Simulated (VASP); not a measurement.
# Match the bands to the compounds

GeS and SnS in one structure type (Pnma), both from an r²SCAN calculation by VASP. They differ in one element alone, Ge and Sn, which stand in one column of the periodic table. Each panel has its zero at its own valence-band top.

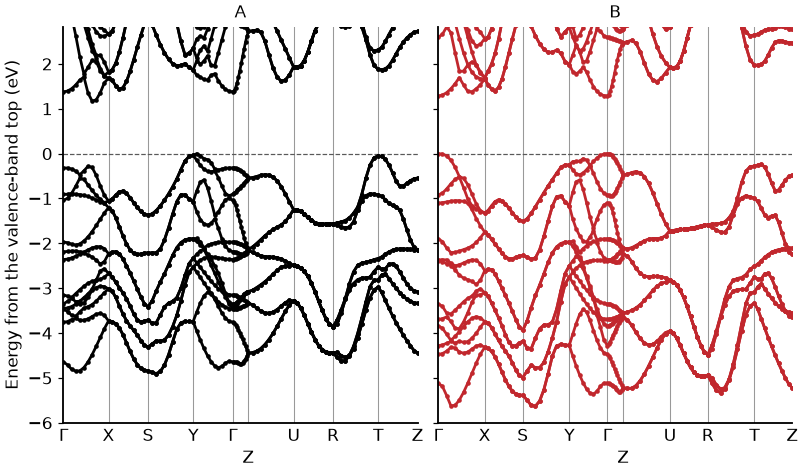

**Which panel shows which compound? The gap falls down the column in these runs.**

A is SnS and B is GeS.

| compound | a (Å) | gap on the path (eV) | kind | valence top | conduction bottom |
| --- | --- | --- | --- | --- | --- |
| GeS | 10.52 | 1.29 | direct | Γ | Γ |
| SnS | 11.38 | 1.17 | indirect | between Y and Γ (about 9 % of the way from Y) | between X and Γ (about 36 % of the way from X) |

GeS is direct and SnS is indirect. Spin–orbit coupling is left out, which matters most for the heaviest of them.

What the underlying runs cost (VASP, SCF and bands, 8 atoms), on shared hosts:

| level | formula | k-mesh | cutoff | hardware | wall time |
| --- | --- | --- | --- | --- | --- |
| r2SCAN+rVV10 | GeS | 3×7×6 | 410 eV | 4 MPI ranks of Intel Xeon 6975P-C (Granite Rapids) | 4.7 min |
| r2SCAN | SnS | 2×6×5 | 400 eV | 4 MPI ranks of AMD EPYC 7R43 (Zen 3) | 16 min |
